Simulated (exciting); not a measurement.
Sb

```yaml
crystal:
  lattice:
    - [3.16000, 0.00000, 0.00000]
    - [0.00000, 3.16000, 0.00000]
    - [0.00000, 0.00000, 3.16000]
  atoms:
    - { symbol: Sb, position: [0.00000, 0.00000, 0.00000] }
```

Space group Pm-3m; spin-polarised.

Theory: exciting Kohn-Sham DFT of a periodic cell, HTBS, all-electron LAPW+lo, shipped species files (exciting sodium).

> Predict the electron density and electron localisation function between the atoms.

Sb–Sb (3.16 Å): ρ is about 0.23 e/Å³ halfway; the ELF is about 0.55 at the midpoint; no shared electron pair shows on this line.

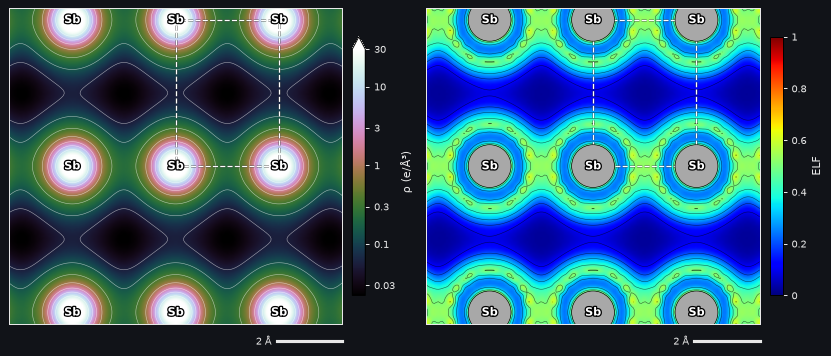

Computed electron density and electron localisation function on the (110) plane of the conventional cell, in this order. Grey discs cover the atomic cores in the ELF map. 

Timing: the exciting run behind this took 71 s of wall time on one thread of Arm Neoverse V1. Command: `OMP_NUM_THREADS=1 exciting_smp`. The host was shared, so the time is rough.
